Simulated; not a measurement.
# O vacancy in La₂O₃: how the atoms around it move

An O vacancy in La₂O₃, a crystal with space group P3̄m1: charge state +1, in a supercell of 39 atoms whose total spin moment was set to 1 μB. The atoms were relaxed with LDA.

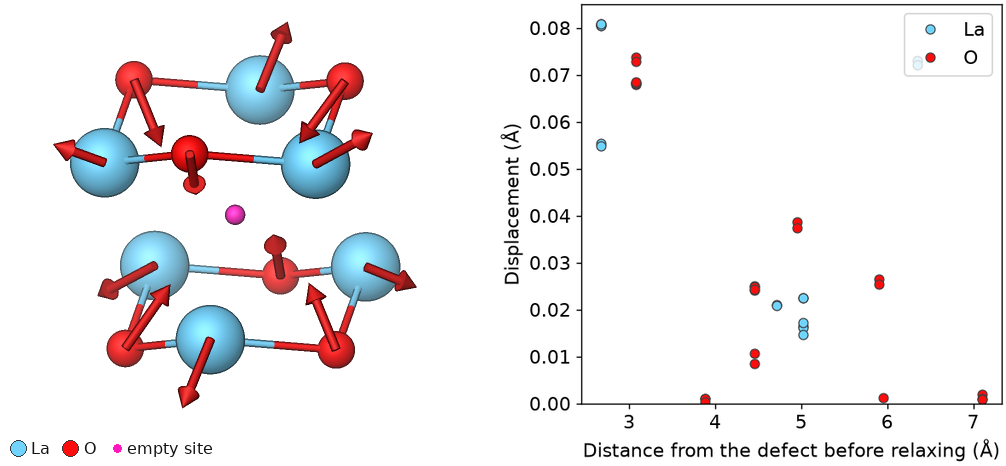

Left: the surroundings of the defect before relaxing, with arrows 19 times as long as the displacements. Right: how far each atom moves.

The nearest neighbours of the empty site are six La. Their distance from it grows from 2.67 to 2.74 Å on average. The largest displacement is 0.08 Å; beyond 3.9 Å, half the shortest distance between a defect and its periodic image, no atom moves by more than 0.08 Å.

The run (relaxation of atoms, LDA, spin-polarised, La16O23, 39 atoms, charge +1, k-mesh 1×1×1, cutoff 420 eV) took 3.6 min on 2 threads of Arm Neoverse V2, shared host.
